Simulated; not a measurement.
# EuZnGe: which moments are parallel?

EuZnGe (space group P6̄m2, No. 187). Collinear spins, PBEsol+U. Arrows show the moments; their direction in space is only a way to draw them. Other atoms are drawn small. Thin lines mark a cell that repeats in the calculation.

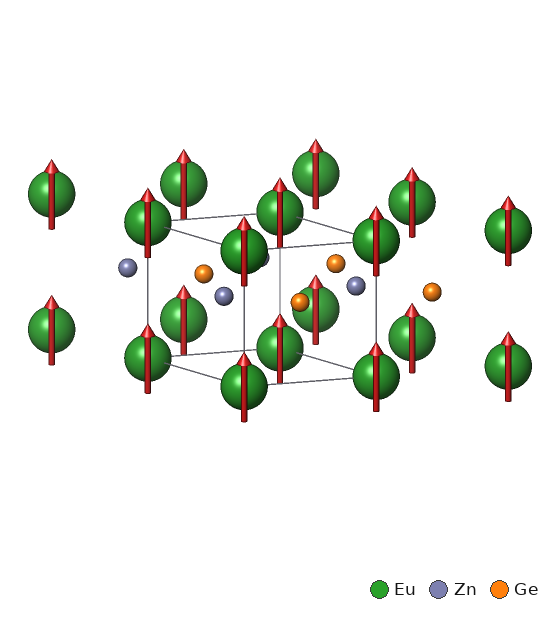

The Eu atoms carry 6.96 μB each, as the program attributes them to the atoms. The cell that ran holds one such atom, so the moments of all Eu atoms are parallel by construction. Whether this order is the lowest in energy takes runs of other orders to tell.

Cost of the run (SCF, PBEsol+U, spin-polarised, EuZnGe, 3 atoms, k-mesh 10×10×10, cutoff 420 eV): 15 s of wall time on 4 threads of Arm Neoverse V2, shared host.
